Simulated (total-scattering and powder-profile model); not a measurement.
# The size of a Ba₂CdS₃ particle from small-angle scattering

A sphere 2.4 nm across, with 260 atoms, was cut from crystalline Ba₂CdS₃, and its scattering of X-rays was summed over all pairs of atoms. It lies in vacuum.

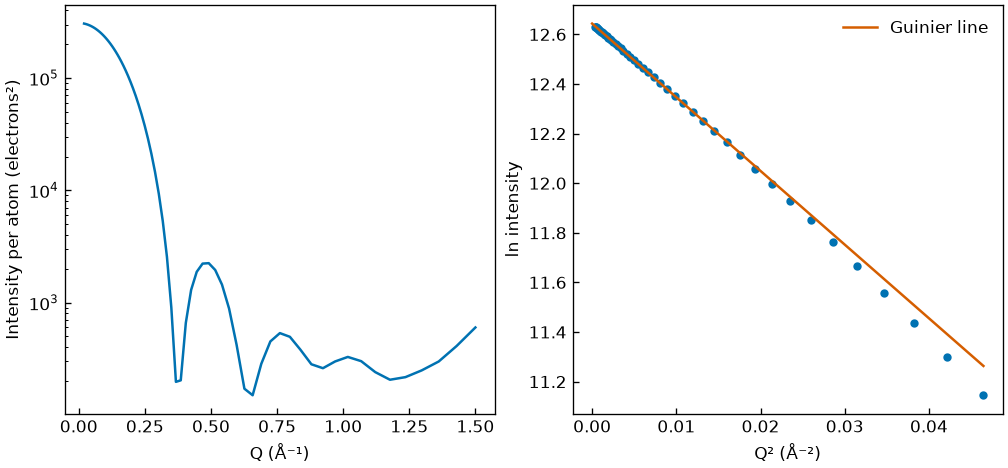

At small Q the intensity follows exp(−Q²R_g²/3). The slope of ln I against Q² is −29.7 Å², so R_g = √(3 × 29.7) = 9.4 Å; the atoms' positions give 9.3 Å. For a smooth sphere R_g = √(3/5) R, 9.3 Å for the radius of 12 Å. The first minimum, at 0.38 Å⁻¹, tells the size too: a sphere has it where QR = 4.49, so R = 11.9 Å.

Unless a measurement is named, the values are calculated.
